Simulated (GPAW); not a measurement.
The O K edge of atom 3 in SrHfO3 (Pm-3m), with 2 Hf at 2.06 Å (linear, site symmetry 4/mmm), was computed in 2 ways: full core hole (charged cell) and no core hole. Program and functional: GPAW, LDA, without spin-orbit coupling, Gaussian full width 0.9 eV up to 4 eV, rising linearly to 3.5 eV at 25 eV; cells of 5 and 20 atoms (the run without a hole in the smaller).

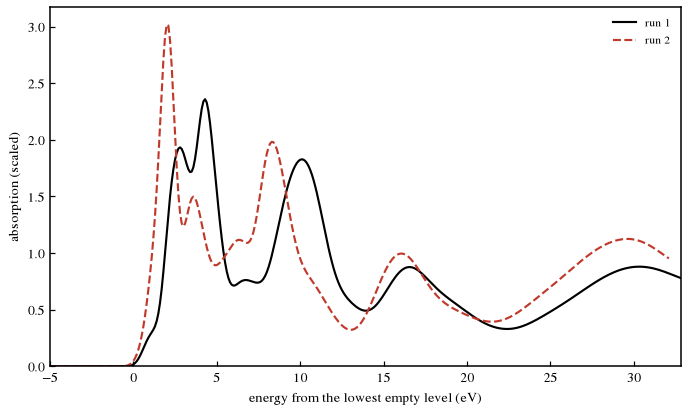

Each run is counted from its own lowest empty level or Fermi level and scaled to a mean of 1 over its first 20 eV.

Question: Which run is which?

Run 1: no core hole (area from −2 to 6 eV 7.4, main maxima 2.8 eV (1.93), 4.3 eV (2.36), 10.1 eV (1.83) and 16.6 eV (0.88)). Run 2: full core hole (charged cell) (area from −2 to 6 eV 7.7, main maxima 2.0 eV (3.02), 3.6 eV (1.50), 8.3 eV (1.98) and 16.1 eV (1.00)). With each curve scaled to its own mean, the area from −2 to 6 eV with the hole is 7.7 against 7.4, and the centre of weight from −1 to 20 eV moves by -0.6 eV (first and strongest maxima below 20 eV: 2.8 eV (1.93), 4.3 eV (2.36) and 10.1 eV (1.83) without the hole, 2.0 eV (3.02), 3.6 eV (1.50) and 8.3 eV (1.98) with it); the shape changes all the same, by 53 % r.m.s.

Wall times of the underlying runs (GPAW, LDA, SrHfO3, cutoff 500 eV), all on 4 MPI ranks of Arm Neoverse V1, shared host:

| run | atoms | k-mesh | spectrum's k-mesh | empty bands | core hole | wall time |
| --- | --- | --- | --- | --- | --- | --- |
| SCF | 5 | 6×6×6 | – | – | – | 15 s |
| core-level spectrum | 5 | 6×6×6 | 6×6×6 | 50 | – | 37 s |
| core-level spectrum | 20 | 3×3×3 | 4×4×4 | 188 | FCH | 6.5 min |

[Hosts, paths, dates, database ids (printed as entryN), source tags and the programs' standing remarks are cut or masked in the printed files.]

[Lists of maxima count a maximum above −3 eV only where it reaches 4 % of the highest in the window and stands out from its surroundings by 2 % of it (1.5 % where it reaches 55 %); shoulders and weaker maxima are passed over, and of the rest the first, up to two pre-edge ones and the few strongest are named.]
